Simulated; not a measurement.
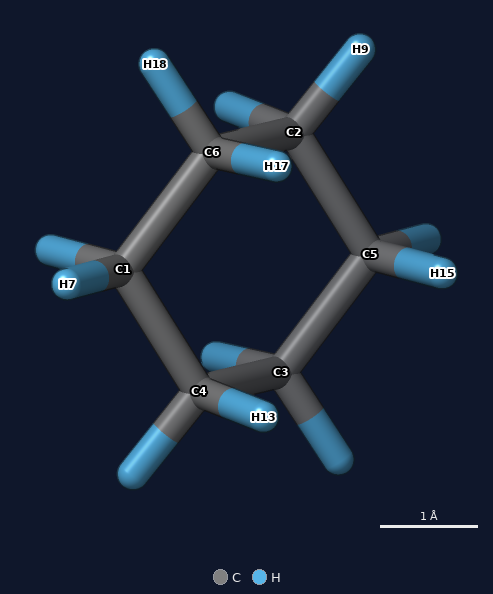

Fig. 1: The input geometry (stick view, seen at a tilt; atoms are numbered from 1 in the order of the input). Bond lengths as drawn: C–C 1.53 Å and C–H 1.10 to 1.11 Å.

Run report: C6H12, single-point calculation

The run: single-point calculation of C6H12 (C6H12 ring rod). Method and program: RKS PBE-D4/def2-SVP.

The geometry comes from this level: PBE0-D4/def2-SVP.

### Input
```yaml
crystal:
  periodic: [false, false, false]
  atoms:
    - {symbol: C, position_ang: [-0.462949, -0.459714, 1.322032]}
    - {symbol: C, position_ang: [1.319578, -0.466251, -0.463242]}
    - {symbol: C, position_ang: [-0.461327, 1.320527, -0.465456]}
    - {symbol: C, position_ang: [-1.319620, 0.466206, 0.463156]}
    - {symbol: C, position_ang: [0.462907, 0.459749, -1.322038]}
    - {symbol: C, position_ang: [0.461381, -1.320491, 0.465545]}
    - {symbol: H, position_ang: [-1.101804, -1.095694, 1.956583]}
    - {symbol: H, position_ang: [0.148328, 0.150559, 2.012327]}
    - {symbol: H, position_ang: [1.950900, -1.106858, -1.100668]}
    - {symbol: H, position_ang: [2.012888, 0.143801, 0.144835]}
    - {symbol: H, position_ang: [-1.098978, 1.953281, -1.104427]}
    - {symbol: H, position_ang: [0.150256, 2.012460, 0.142662]}
    - {symbol: H, position_ang: [-2.012750, -0.143910, -0.145069]}
    - {symbol: H, position_ang: [-1.951121, 1.106726, 1.100493]}
    - {symbol: H, position_ang: [-0.148462, -0.150447, -2.012321]}
    - {symbol: H, position_ang: [1.101767, 1.095716, -1.956596]}
    - {symbol: H, position_ang: [-0.150124, -2.012617, -0.142424]}
    - {symbol: H, position_ang: [1.099130, -1.953042, 1.104617]}
basis:
  gaussian: {orbitals: def2-SVP, initial_orbitals: start.molden}
hamiltonian: {xc: pbe, dispersion: d4}
scf: {omitted_lower_state_checks: [starts]}
output: {orbitals: {seedname: orbitals}}
```

Run on 4 threads of Arm Neoverse V1, 23 GiB of memory available, shared host.

Launch command:
```bash
dft run in.yaml --threads 4 --pin off --events-out ev --progress --plain --max-ram 4787MiB
```

### Output
```
Functional definition: PBE
  name "PBE"
  cite "Perdew, Burke & Ernzerhof, Phys. Rev. Lett. 77, 3865 (1996) doi:10.1103/PhysRevLett.77.3865"
  parent pbe
  parameter kappa = 0.804
  parameter beta = 0.06672455060314922
  exchange = pbe_x(kappa = kappa, mu = beta*pi^2/3)
  correlation = pbe_c(beta = beta)
these checks for a lower state are left out or cut short: starts
1644 factors; their error is unknown
mean field evaluation 1: about -6404.6343 eV, gradient 8.3e0 eV
mean field evaluation 2: about -6404.8082 eV, gradient 1.2e-1 eV
mean field evaluation 4: about -6404.7005 eV, gradient 4.0e-4 eV
mean field -6404.70048133 eV, -235.3684014271 hartree, gradient 1.8e-5 eV, S^2 0.000000; 0 other end points of the search recorded, 0 dependent functions left out
reference -6404.70051438 eV, -235.3684026414 hartree; 24, 24 occupied and 120, 120 virtual orbitals, 1644 factors
Total energy: -6405.10162957 eV, -235.3831433528 hartree
Checks for a lower state left out: starts
```

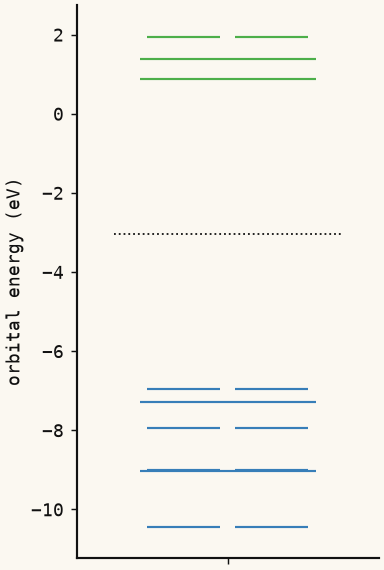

Fig. 2: Orbital energies near the frontier; the dotted line parts filled from empty levels, and levels within 0.02 eV of each other stand side by side. Highest filled −6.97 eV, lowest empty 0.89 eV, 7.86 eV apart.

### Summary

| quantity | value |
| --- | --- |
| outcome | converged |
| total energy | −6405.1016 eV |
| mean-field energy | −6404.7005 eV |
| dispersion energy | −0.4011 eV |
| SCF solution under orbital rotations | stable |
| HOMO | −6.97 eV |
| LUMO | 0.89 eV |
| wall time | 1.6 s (CPU time 5.6 s) |
| peak memory | 0.19 GiB |
